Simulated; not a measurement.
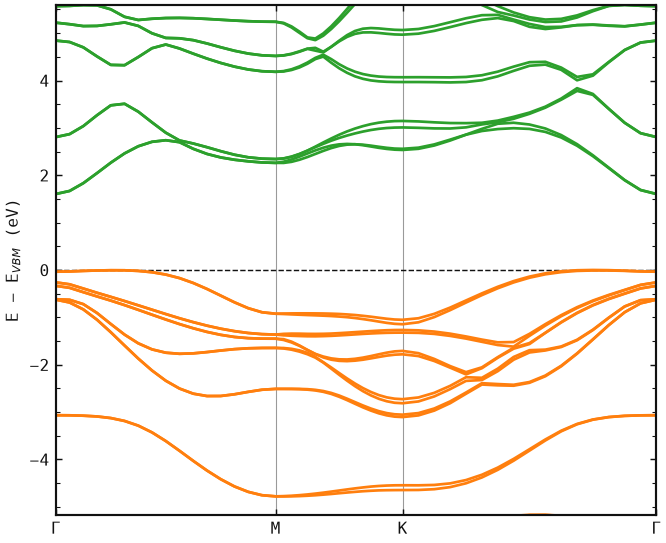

Band structure. Energies are counted from the top of the valence band.

Input of the run:

```
crystal:
  lattice:
    - [4.0266320647, 0.0, 0.0]
    - [-2.0133160324, 3.4871656597, 0.0]
    - [0.0, 0.0, 36.7225669509]
  atoms:
    - { symbol: Se, position: [0.3333333333, 0.6666666667, 0.4266735062] }
    - { symbol: In, position: [0.0, 0.0, 0.4619505908] }
    - { symbol: In, position: [0.0, 0.0, 0.5380494092] }
    - { symbol: Se, position: [0.3333333333, 0.6666666667, 0.5733264938] }
  periodic: [true, true, false]
basis:
  ecutwfc: 420
kpoints:
  mp_grid: { grid: [12, 12, 1] }
  band_path:
    path:
      - [0, 0, 0]
      - [0.5, 0, 0]
      - [0.3333333333333, 0.3333333333333, 0]
      - [0, 0, 0]
    npoints: 16
hamiltonian:
  xc: pbe
  dispersion: d3bj
scf:
  occupations: { method: gaussian, width: 0.02 }
output:
  forces: true
  stress: true
  eigenvalues: true
  populations: true
  write_density: true
  write_potential: true
  elf: true
  volumetric_format: npy
magnetization:
  noncollinear: true
  spin_orbit: true
```

Command:
```bash
dft run input.yaml --threads 2 --pin off --max-ram 5120MiB --backend cpu --events-out ev --progress --plain --runs-dir out
```

**Metal, semiconductor or insulator, and what is the gap?**

The material is gapped. The gap along this path is 1.60 eV, from the valence-band top between K and Γ to the conduction-band bottom at Γ; the smallest direct gap, at Γ, is only slightly larger at 1.64 eV.

**How much do the top valence band and the lowest conduction band disperse along the path?**

The top valence band spans 1.1 eV and the lowest conduction band 1.4 eV.

**What are the direct gaps at M, K and Γ?**

The direct gaps are 3.19 eV at M, 3.59 eV at K and 1.64 eV at Γ.

Cost: the PBE+D3(BJ) single point with spin-orbit coupling behind this (4 atoms in its input) took 3.9 min on 2 threads of Intel Xeon Platinum 8259CL (Skylake/Cascade Lake), with a peak memory of 2.7 GiB. The host was shared, so the time is rough. The program was a development build.
